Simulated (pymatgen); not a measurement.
# Sr₂TiSi₂O₈ seen with X-rays and with neutrons

Sr₂TiSi₂O₈ in the tetragonal space group P4bm; a = 8.320 Å and c = 5.024 Å. The two patterns below are simulations from the same structure, for Cu Kα₁ radiation (1.5406 Å) and neutrons of 1.622 Å (without magnetic scattering). The axis Q = 4π sin θ/λ doesn’t depend on the wavelength, so lines of the same planes stand at the same place.

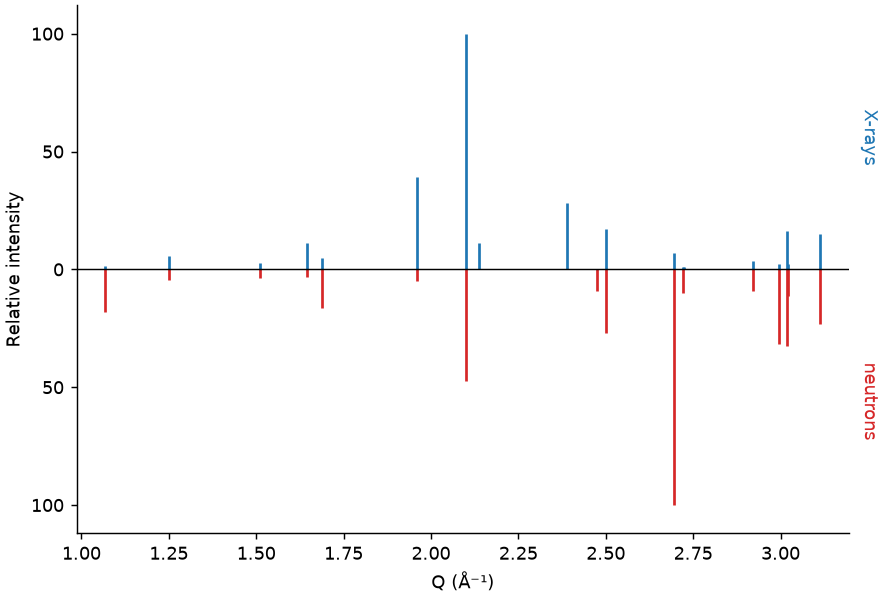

In the range that both cover, (211) (d = 2.990 Å) is the strongest line with X-rays and (311) (d = 2.331 Å) with neutrons. (311) goes from 7 % with X-rays to 100 % with neutrons. (211) goes from 100 % with X-rays to 47 % with neutrons. X-rays scatter from electrons, so Sr with 38 of them outweighs O with 8, and the atoms' scattering falls off towards high Q. Neutrons scatter from nuclei, without such a fall-off, and with scattering lengths that have nothing to do with the number of electrons: 7.0 fm for Sr, −3.4 fm for Ti, 4.1 fm for Si and 5.8 fm for O. The negative sign of Ti means a phase opposite to that of the other nuclei. The X-ray pattern was computed with B factors of 0.7 to 1.4 Å², the neutron pattern with the atoms at rest. Both patterns are scaled to their strongest line in the range shown; lines under about 2 % are missing.

Measured cost of the runs behind these results (pymatgen, Sr2TiSi2O8), all on 1 thread of Arm Neoverse N1, shared host:

| run | wall time |
| --- | --- |
| X-ray powder pattern | 1.9 s |
| neutron powder pattern | 1.9 s |
